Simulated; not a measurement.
**Energy of TaN along an even scaling of the cell**

System: TaN (Fm-3m, 2 atoms in the cell).
Method: DFT revPBE + D3(BJ), scalar-relativistic, plane waves, PAW, spin-polarised.

The 6 runs differ only in the geometry, by an even scaling of the cell at fixed fractional positions. The structure derives from an entry of the Crystallography Open Database.

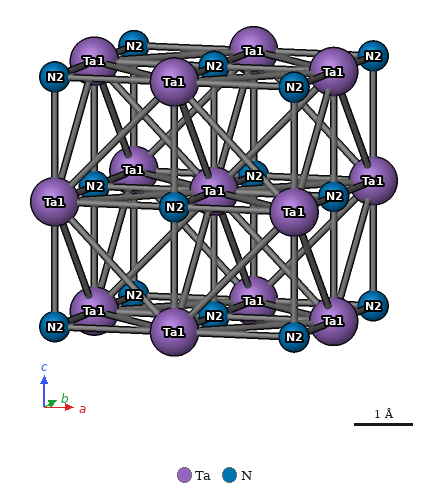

Figure 1. The structure of run 4 (ball-and-stick view of the cell 4 times as large as that of the calculation, set on its symmetry axes, seen slightly off an axis; atoms are numbered from 1 in the order of the input). An atom can appear more than once, as a periodic image.

## Input of run 4
```yaml
crystal:
  lattice:
    - [0.0, 2.1942311028, 2.1942311028]
    - [2.1942311028, 0.0, 2.1942311028]
    - [2.1942311028, 2.1942311028, 0.0]
  atoms:
    - { symbol: Ta, position: [0.5, 0.5, 0.5], spin: 0.05 }
    - { symbol: "N", position: [0.0, 0.0, 0.0] }
basis:
  ecutwfc: 420
  ecutrho_ratio: 4
kpoints:
  mp_grid: { grid: [10, 10, 10] }
hamiltonian:
  xc: revpbe
  dispersion: d3bj
scf:
  occupations: { method: gaussian, width: 0.05 }
output:
  forces: true
  stress: true
  eigenvalues: true
  populations: true
magnetization:
  spin_polarized: true
```

Command:
```bash
dft run input.yaml --threads 4 --pin off --max-ram 8192MiB --backend cpu --events-out ev --progress --plain --runs-dir out
```

Run 5 differs from it as follows:
```diff
-    - [0.0, 2.1942311028, 2.1942311028]
-    - [2.1942311028, 0.0, 2.1942311028]
-    - [2.1942311028, 2.1942311028, 0.0]
+    - [0.0, 2.1998632762, 2.1998632762]
+    - [2.1998632762, 0.0, 2.1998632762]
+    - [2.1998632762, 2.1998632762, 0.0]
```

## Results, with one run withheld

```tsv
run	volume per atom (Å³)	free energy per atom, from the lowest run given (meV)	pressure (GPa)
1	10.020	19.87	15.80
2	10.229	4.78	7.47
3	10.437	0.00	0.00
4	10.564	1.71	−4.17
5	10.646	?	?
6	10.855	17.15	−12.70
```

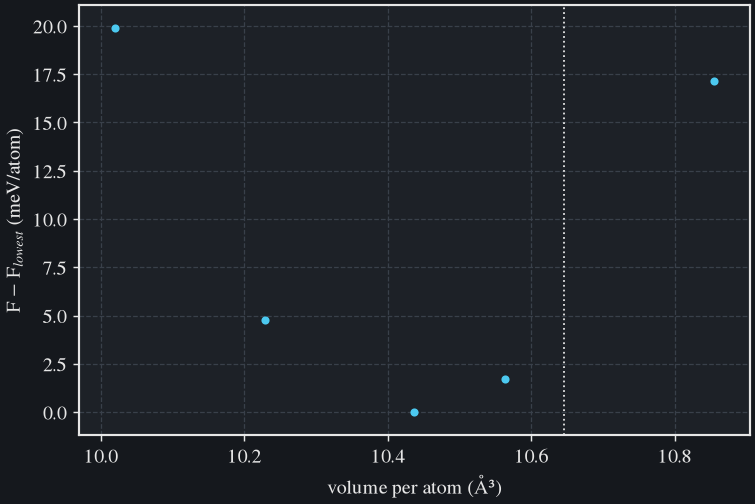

Figure 2. Free energy per atom of the runs given; the dotted line marks run 5.

Fit the runs given and predict run 5.

A cubic polynomial in V^(−2/3) (the Birch–Murnaghan form), fitted to the 5 runs given, misses them by at most 0.02 meV per atom. With x = V^(−2/3) − 0.20969 Å⁻², it reads F = 0.07828 + 356.12 x + 5.9141e+05 x² + 1.0606e+06 x³ (meV per atom). At run 5 it gives 4.47 meV per atom, and the run itself gives 4.43. The slope of the fit gives a pressure −dF/dV of −6.69 GPa there, and the run prints −6.70 GPa. The fit has its minimum at 10.437 Å³ per atom, where V d²F/dV² gives 353 GPa: the bulk modulus at this level, since symmetry fixes the shape and the positions.

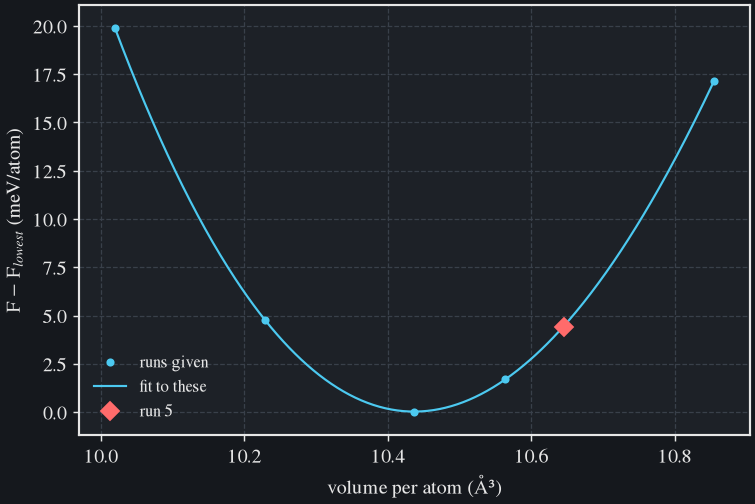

Figure 3. The fit and the withheld run.

## Output, shortened to warnings, some set-up lines, iterations and results (run 5)
```
WARN: the starting moments were not kept: the SCF closed with an absolute magnetisation of 5.8e-7 μB, where they sum to 0.05 μB in size (1 site). That is at most 0.1 of that sum. Measured as dr2_m measures the in/out step, that magnetisation stands 8.6e-14 eV from none, at or under the dr2_threshold of 1.0e-7 eV: it is no larger than a step whose dr2_m would equal this threshold. The system may …
Basis set: ecut = 420 eV, 411 PW (Γ), exchange–correlation on 48×48×48 points (8 copies of the dense FFT grid, shifted against one another)
Symmetry: 48 space group operations
k-points: 47 of 1000
Initial density: superposition of atomic densities (chi_scale 0.1, normalization cell, long waves kept (reshape's long-wave potential 0.00 eV rms))
[...]
SCF iter   1: F=—  HF=-10329.778655 eV  |F-HF|=—  |Δ(HF+E_count)|=         —  Δρ=2.93e-2 (↑2.93e-2 ↓2.86e-2)  dr2=7.69e-1  dr2_m=3.19e-4  M=0.007 μB ∫|m|=0.007 μB  β_m=0.30  …
SCF iter   2: F=—  HF=-10329.523420 eV  |F-HF|=—  |Δ(HF+E_count)|=   2.55e-1  Δρ=1.53e-2 (↑1.53e-2 ↓1.52e-2)  dr2=6.58e-2  dr2_m=1.68e-4  M=0.005 μB ∫|m|=0.006 μB  β_m=0.34  …
SCF iter   3: F=—  HF=-10329.557037 eV  |F-HF|=—  |Δ(HF+E_count)|=   3.36e-2  Δρ=9.53e-3 (↑9.53e-3 ↓9.51e-3)  dr2=2.45e-2  dr2_m=7.24e-5  M=0.004 μB ∫|m|=0.004 μB  β_m=0.59  …
SCF iter   4: F=—  HF=-10329.597503 eV  |F-HF|=—  |Δ(HF+E_count)|=   4.05e-2  Δρ=6.59e-4 (↑5.67e-4 ↓6.59e-4)  dr2=2.24e-4  dr2_m=1.46e-6  M=0.001 μB ∫|m|=0.001 μB  β_m=0.67  …
SCF iter   5: F=—  HF=-10329.597906 eV  |F-HF|=—  |Δ(HF+E_count)|=   4.03e-4  Δρ=1.47e-4 (↑1.17e-4 ↓1.47e-4)  dr2=8.56e-6  dr2_m=2.16e-7  M=0.000 μB ∫|m|=0.000 μB  β_m=0.77  …
SCF iter   6: F=—  HF=-10329.597927 eV  |F-HF|=—  |Δ(HF+E_count)|=   2.11e-5  Δρ=1.26e-5 (↑1.05e-5 ↓1.26e-5)  dr2=3.57e-8  dr2_m=1.22e-8  M=0.000 μB ∫|m|=0.000 μB  β_m=0.89  …
SCF iter   7: F=—  HF=-10329.597927 eV  |F-HF|=—  |Δ(HF+E_count)|=   4.45e-8  Δρ=2.73e-6 (↑2.01e-6 ↓2.73e-6)  dr2=3.15e-10  dr2_m=1.02e-9  M=0.000 μB ∫|m|=0.000 μB  β_m=0.94  …
SCF iter   8: F=—  HF=-10329.597927 eV  |F-HF|=—  |Δ(HF+E_count)|=   1.88e-9  Δρ=5.93e-7 (↑5.93e-7 ↓2.21e-7)  dr2=5.77e-11  dr2_m=2.31e-11  M=0.000 μB ∫|m|=0.000 μB  β_m=0.97 …
SCF iter   9: F=-10329.597927 eV  HF=-10329.597927 eV  |F-HF|=1.46e-11  |Δ(HF+E_count)|=  4.18e-11  Δρ=1.09e-7 (↑1.09e-7 ↓5.94e-8)  dr2=6.80e-12  dr2_m=3.51e-13  M=0.000 μB …
SCF 1 converged in 9 iterations: F = -10329.597927 eV  dr2 = 6.80e-12
WARN: the starting moments were not kept: the SCF closed with an absolute magnetisation of 5.8e-7 μB, where they sum to 0.05 μB in size (1 site). That is at most 0.1 of that sum. Measured as dr2_m measures the in/out step, that magnetisation stands 8.6e-14 eV from none, at or under the …
SCF converged after 9 iterations
Magnetization: 0.0000 μB (9.0000 up, 9.0000 down)
Absolute magnetization: 0.0000 μB (∫|ρ↑−ρ↓|, with the PAW one-centre terms)
Spin contamination: 0.0000 ħ² per cell (⟨S²⟩ above its minimum at these occupations)
Per-site moments (μB) at R_I (Å): [(1.1444118663366536e-7, 0.9074436014324999), (-2.0621242904721914e-7, 0.9074436014324999)]
Free energy (F): -10329.597927 eV
Harris-Foulkes:  -10329.597927 eV  (|F-HF|=1.46e-11)
Internal energy: -10329.596737 eV  (E = F + TS)
E sigma→0 (E₀):  -10329.597332 eV
Entropy (-TS):   -0.001190 eV (-0.595 meV/atom)
Fermi energy:    21.801293 eV
--- Per-component energies (eV) ---
  E_band       = -43.700385
  E_kinetic    = 501.434718
  E_local      = -582.935181  (includes V_loc(G=0)·N_el)
  E_nonlocal   = 58.802989
  E_hartree    = 196.773395
  E_xc         = -280.581592
  E_vxc        = -282.823213  (∫ρ·V_xc dr)
  E_paw        = -8533.942783  (= ΣΔE_a)
  E_vpaw       = -131.726672  (= ΣTr[D̂ρ^β])
[...]
```

Warnings of the run: some starting moments were not kept. Spin–orbit coupling is left out, which matters for Ta.

Cost: 6 timed runs behind this (inputs of 2 atoms) took 0.79 to 0.81 s of wall time each (median 0.81 s), on 4 threads of Arm Neoverse V2. The hosts were shared, and the program was a development build.
